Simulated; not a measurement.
# The complex V_F-Lu_Mg in MgF2 (P4_2/mnm) at charge +3, part 2 of 2

How does the lattice of MgF2 (P4_2/mnm) respond to V_F-Lu_Mg at charge +3, and which states lie at the filling edge? The model is a cell of 72 host atoms with 1 site emptied and Lu put on another atom's site.

Plane-wave PAW DFT, PBEsol; relaxation and single points of a defect supercell at fixed charge in a uniform background.

So far: The starting structure; Relaxing the atoms, PBEsol.

### Step 3. Levels and charges at this geometry

Level of this step: plane-wave PAW DFT, PBEsol; single point of a charged defect supercell on the structure relaxed with PBEsol; PAW set soft_1.

Defect states can disperse in a cell of this size, so the energy is taken again at a 2×2×2 shifted mesh, on the relaxed structure. This run also reports how far each state near the gap is spread, and the spin density at the nuclei.

The sampling is now a 2×2×2 shifted mesh.

Input file qp3_M1.point/input.yaml:

```yaml
crystal:
  checkpoint: "../qp3_M1.relax.run"
  host: checkpoint
total_charge: 3
basis:
  ecutwfc: 420
  xc_grid: 2
hamiltonian:
  xc: pbesol
  pseudopotentials: { kind: paw, paw: { folder: soft_1 }, xc_functional: pbe }
kpoints:
  mp_grid: { grid: [2, 2, 2], shift: [0.5, 0.5, 0.5] }
magnetization:
  spin_polarized: true
  initial_magnetization: 1
  spin_locking: { lock_magnetization: hard }
scf:
  occupations: { method: fermi_dirac, width: 0.01 }
  max_iter: 80
output:
  forces: true
  eigenvalues: true
  charged_corrections:
    epsilon: [2.03, 2.03, 2.06]
    static_epsilon: [5.73, 5.73, 4.84]
    defect_position: [0.325866, 0.674134, 0.5]
  eigenstates: { localisation: true }
  populations: true
  efg: {}
checkpoint:
  read: "../qp3_M1.relax.run"
  write: "../qp3_M1.point.run"
  compress: false
  write_wavefunctions: false
  write_every: 100000
```

Started as:

```bash
$ dft run input.yaml --threads 4 --pin off --max-ram 15073MiB --backend cpu --events-out ev --progress --plain --runs-dir out
```

Numbers of over 12 decimals in the logs are rounded to 6 here.

What it wrote:

```text
[...]
crystal.checkpoint: the structure is that of <dir>, a `relax` run, at its step 6: its result, under pbesol at a charge of 3 e; 71 atoms read, 0 with a starting moment; crystal.structure_sha256 for this input is
Lu: projections on atomic orbitals take those of the free atom [Kr 4d10] 4f14 5s2 5p6 5d1 6s2, of charge +0.00 (hamiltonian.pseudopotentials.projection_atoms); the dataset's partial waves leave at most 4.6e-5 of an orbital's norm unspanned inside its sphere
Lu: output.efg is read without spin–orbit coupling, which moves field gradients at and beside such atoms by some per cent and up to a factor of two; PAW files take it under magnetization.noncollinear and magnetization.spin_orbit
[...]
Crystal: 71 atoms, lattice volume = 791.292 Å³
Basis set: ecut = 420 eV, 15483 PW (Γ), exchange–correlation on 128×128×128 points (8 copies of the dense FFT grid, shifted against one another)
Bands: 362, of which v1, the nominal top of the filled ones, is band 291 counted from 1 (290 counted from 0)
Symmetry: 1 space group operations
[...]
k-points: 4 of 8 (time reversal used)
[...]
Stability of the state it starts from, as read at its close in the collinear treatment: not read negative (Ritz values of 1 − χ₀K, real part plus size of imaginary part, from 0.98 to 1.2, by its mixing steps under no symmetry); [...]
Starting moments: Σ|m| = 1 μB on 71 of 71 sites; this step starts from the density that it was given
[...]
iter 1 solved again at ethr=1.75e-7 eV; its pass at ethr=3.10e-3 eV (dr2=1.02e-3 eV) is discarded
[...]
SCF iter  11: F=-96344.176758 eV  HF=-96344.176758 eV  |F-HF|=1.75e-10  |Δ(HF+E_count)|=   1.31e-9  Δρ=4.83e-7 (↑3.10e-7 ↓4.83e-7)  dr2=2.65e-9  dr2_m=4.21e-10  M=1.000 μB ∫|m|=1.086 μB  ethr=1.74e-12  ⟨swp⟩=2.0  Hψ=5220  notcnv=0
SCF 1 converged in 11 iterations: F = -96344.176758 eV  dr2 = 2.65e-9
[...]
SCF converged after 11 iterations
[...]
Magnetization: 1.0000 μB (291.0000 up, 290.0000 down)
Absolute magnetization: 1.0868 μB (∫|ρ↑−ρ↓|, with the PAW one-centre terms)
[...]
Per-site moments (μB) at R_I (Å): [(-0.000356521, 0.818385), (-0.000357073, 0.817938), (0.036962, 0.821157), [... 68 left out ...]
Free energy (F): -96344.176758 eV
[...]
Internal energy: -96344.176664 eV  (E = F + TS)
E sigma→0 (E₀):  -96344.176711 eV
Entropy (-TS):   -0.000093 eV (-0.001 meV/atom)
Fermi energy:    2.411878 (↑ 5.550791, ↓ 2.385632) eV
[...]
--- Forces (eV/Å), atoms counted from 1 ---
  atom   1  Mg     0.00541754    -0.00164311    -0.00074510
  atom   2  Mg    -0.00045347     0.00071251    -0.00055472
  [... 19 atoms left out ...]
  atom  22  F      0.00012998     0.00036884     0.00256479
  [... 2 atoms left out ...]
  atom  25  Lu    -0.00243557     0.00214885    -0.00008254
  [... 1 atom left out ...]
  atom  27  F     -0.00347987     0.00031018     0.00171782
  atom  28  F      0.00691114    -0.00037274     0.00025852
  atom  29  F      0.00229505    -0.00180664    -0.00093816
  [... 2 atoms left out ...]
  atom  32  F      0.00110134    -0.00548686    -0.00034789
  atom  33  F     -0.00063808     0.00104044    -0.00306479
  atom  34  F      0.00083344     0.00301931    -0.00085711
  [... 26 atoms left out ...]
  atom  61  Mg     0.00039186    -0.00241968    -0.00458585
  [... 5 atoms left out ...]
  atom  67  Mg     0.00351041     0.00125789     0.00489150
  [... 4 atoms left out ...]
  max |Σ_I F_I| component: 1.30e-5 eV/Å
--- PAW observables at the nuclei: V_zz in 10²¹ V/m², potentials from the cell's mean, atoms counted from 1 ---
  [... 42 lines on atoms farther from the defect left out ...]
  atom  22  F  V_zz =    -5.198524   η = 0.4322   by run symmetry: allowed
            electrostatic potential = -735.778230 V   contact ρ = 3114.775620 e/Å³   contact ρ_s (e/Å³): all electrons +0.001528, valence +0.018043
  [... 4 lines on atoms farther from the defect left out ...]
  atom  25  Lu V_zz =   +27.354406   η = 0.9677   by run symmetry: allowed
[...]
atom  27  F  V_zz =    -3.794279   η = 0.4607   by run symmetry: allowed
[...]
atom  28  F  V_zz =    -3.827450   η = 0.4600   by run symmetry: allowed
[...]
atom  29  F  V_zz =    -4.282110   η = 0.2248   by run symmetry: allowed
[...]
atom  32  F  V_zz =    -3.796731   η = 0.4611   by run symmetry: allowed
[...]
atom  33  F  V_zz =    -5.198113   η = 0.4323   by run symmetry: allowed
[...]
atom  34  F  V_zz =    -3.823865   η = 0.4586   by run symmetry: allowed
[...]
atom  61  Mg V_zz =    +1.858874   η = 0.0884   by run symmetry: allowed
[...]
atom  67  Mg V_zz =    +1.858825   η = 0.0888   by run symmetry: allowed
[...]
F Makov-Payne    = n/a  (the rows are of the electrons' constant alone; dft place-levels tells what screens the charge)
[...]
--- Band table (eV; the first three rows and the last of 8) ---
[...]
[... further k-points left out ...]
--- Löwdin populations: 71 sites ---
  site symbol       q [e]    m [muB]
     0     Mg      8.3368    -0.0008
     1     Mg      8.3366    -0.0008
  [... 19 atoms left out ...]
    21      F      7.7601     0.0095
  [... 2 atoms left out ...]
    24     Lu     23.6801     0.0013
  [... 1 atom left out ...]
    26      F      7.5740     0.0028
    27      F      7.5753     0.0027
    28      F      7.5278     0.0012
  [... 2 atoms left out ...]
    31      F      7.5742     0.0027
    32      F      7.7601     0.0095
    33      F      7.5751     0.0027
  [... 26 atoms left out ...]
    60     Mg      8.3251    -0.0003
  [... 5 atoms left out ...]
    66     Mg      8.3251    -0.0003
  [... 4 atoms left out ...]
  spilling = 0.003913 (of n_electrons = 581.000000)
```

The job ended after 3.7 min (4 threads of Arm Neoverse V2, shared host; peak memory 5.5 GiB; 14 min of CPU time).

Under PBEsol at a 2×2×2 shifted mesh the largest force component on this structure is 0.01 eV/Å.

From eigenstates.tsv, first k-point; energies on the run's zero. The participation number counts the atoms that a state is spread over, of 71; bands count from 0.

```csv
spin,band,energy (eV),occupation,participation,largest share on,share
down,284,2.155,1.00,15.1,F35,0.14
down,285,2.183,1.00,15.6,F3,0.15
down,286,2.202,1.00,23.4,F62,0.09
down,287,2.246,1.00,25.0,F45,0.08
down,288,2.268,1.00,13.8,F40,0.17
down,289,2.308,1.00,20.4,F56,0.11
down,290,2.460,0.00,32.3,F40,0.06
down,291,8.737,0.00,11.6,Lu25,0.22
down,292,10.254,0.00,16.9,Lu25,0.22
down,293,10.422,0.00,5.4,Lu25,0.41
down,294,10.547,0.00,2.7,Lu25,0.59
up,285,2.094,1.00,24.3,F3,0.09
up,286,2.132,1.00,25.6,F62,0.09
up,287,2.158,1.00,23.6,F38,0.11
up,288,2.173,1.00,29.7,F45,0.07
up,289,2.209,1.00,27.0,F5,0.07
up,290,2.362,1.00,38.7,F38,0.04
up,291,8.735,0.00,11.6,Lu25,0.22
up,292,10.249,0.00,17.9,Lu25,0.21
up,293,10.419,0.00,5.2,Lu25,0.42
up,294,10.546,0.00,2.7,Lu25,0.59
up,295,10.578,0.00,2.9,Lu25,0.56
```

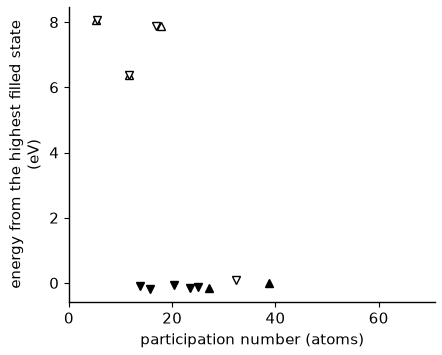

States next to the filling edge at the first k-point: energy against spread. Filled marks are occupied, open marks empty; triangles up and down are the spins.

Under PBEsol at the first k-point of a 2×2×2 shifted mesh, the highest filled state is spin up, spread over 39 of 71 atoms, and the lowest empty one, 0.10 eV above it, is spin down, spread over 32 of 71 atoms.

Valence electrons by atom (Löwdin), nearest atoms first, with the excess over far atoms of the same element, which can also hold differences between inequivalent host sites (the log counts sites from 0):

```csv
atom,distance from the centre (Å),electrons,excess
Lu25,1.26,23.680,-
F28,2.21,7.575,-0.174
F34,2.22,7.575,-0.174
F27,2.23,7.574,-0.175
F32,2.24,7.574,-0.175
Mg61,3.02,8.325,-0.012
Mg67,3.02,8.325,-0.012
F22,3.20,7.760,0.011
```

The largest moments in the atoms' spheres: F40 0.05, F38 0.05, F56 0.05, F5 0.05, F3 0.04, F58 0.04 μB.

Isotropic hyperfine couplings from the contact spin densities (Fermi contact term with core polarisation, no dipolar part), the largest:

```csv
atom,isotope,distance from the centre (Å),contact spin density (e/Å³),A (MHz)
F40,19F,7.05,0.0133,8.3
F38,19F,7.04,0.0126,7.8
F56,19F,6.54,0.0118,7.4
F5,19F,6.54,0.0113,7.0
F59,19F,4.53,0.00894,5.6
F3,19F,5.49,0.00891,5.6
F71,19F,4.53,0.00887,5.5
F18,19F,4.52,0.00860,5.4
F58,19F,5.49,0.00857,5.3
F6,19F,4.52,0.00852,5.3
```

From the caveats of place-levels on the PBEsol run of this state at a 2×2×2 shifted mesh, each cut to its opening words:

- charge +3 (1 μB): it parts from the run at its places by a charge that spreads by about 2.5 Å along one vector (1.6 Å or more is wide), by its potential at epsilon [2.03, 2.03, [...]
- charge +3 (1 μB): a band-filling correction moves a carrier to the host's band edge, which changes its energy by -1.219 eV
- charge +3 (1 μB): its alignment with the host at atomic sites is doubtful: the mean over the far sites moves by +0.1498 eV from their farther parts to their nearer, more than [...]
- charge +3 (1 μB): its displacements don't fall off away from the defect: farther atoms stand 0.063 Å off the host's places

### Step 4. What came out

```yaml
charge: +3
total_moment: 1.00 μB, locked in the input
energy_gained_in_the_first_finished_relaxation_of_this_state_as_set_up: 3.24 eV, from the randomly displaced start
largest_displacement_from_the_ideal_sites: 0.27 Å
atoms_nearest_to_the_centre: Lu 1.26, F 2.21, F 2.22, F 2.23, F 2.24, Mg 3.02, Mg 3.02 Å
highest_filled_state_at_the_first_k_point: spin up, spread over 39 of 71 atoms
lowest_empty_state_at_the_first_k_point: 0.10 eV above it, spin down, spread over 32 of 71 atoms
largest_moment_in_an_atom_s_sphere: 0.05 μB on F40; 2 others come within a tenth of that
```

**Reading.** At charge +3 the cell relaxes by 3.24 eV from its start (a figure that depends in part on that start) in its first finished relaxation; after the last one (PBEsol) atoms stand up to 0.27 Å from the ideal sites; at the first k-point the highest filled state is spread over 39 of 71 atoms and the lowest empty one lies 0.10 eV above it. place-levels (PBEsol) holds charge +3 at 1 μB, and puts (+3/+2) at 0.00 eV (with band filling) above the valence top, with a gap of 6.89 eV. The energy fell by 3.240 eV from the randomly displaced start; against the sites as typed, Mg67 ends farthest off, by 0.27 Å, once the mean shift is taken out. Against a neutral run at the same places, place-levels reads the difference in charge as wide (2.52 Å where it is widest against the cell, wide from 1.59 Å); the carrier so read can be that of either run. Under PBEsol at a 2×2×2 shifted mesh, the place-levels run that reads this state adds a band-filling term of -1.22 eV, which it does where it finds carriers beyond a band edge of the host. Under PBEsol the spin or a carrier reads as spread out; as far as it is, those hyperfine couplings shrink as the cell grows and aren't those of a centre alone. Keep in mind: PBEsol makes the gap too small and tends to spread out bound carriers; spin–orbit coupling, which can matter with heavy atoms, is left out.

[Logs are printed without paths, hosts, clocks, repeated set-up lines and the standing remarks that a program may print on its own settings, such as how far it seeks lower states.]

[Hosts, paths, dates, database ids (printed as entryN), source tags and the programs' standing remarks are cut or masked in the printed files.]

[A defect's name tells the site on which it was built; relaxed atoms can leave that site.]

[For some hosts the program warned that the k-mesh of the response run may be too coarse for force constants and the static dielectric constant; such warnings are not shown here.]
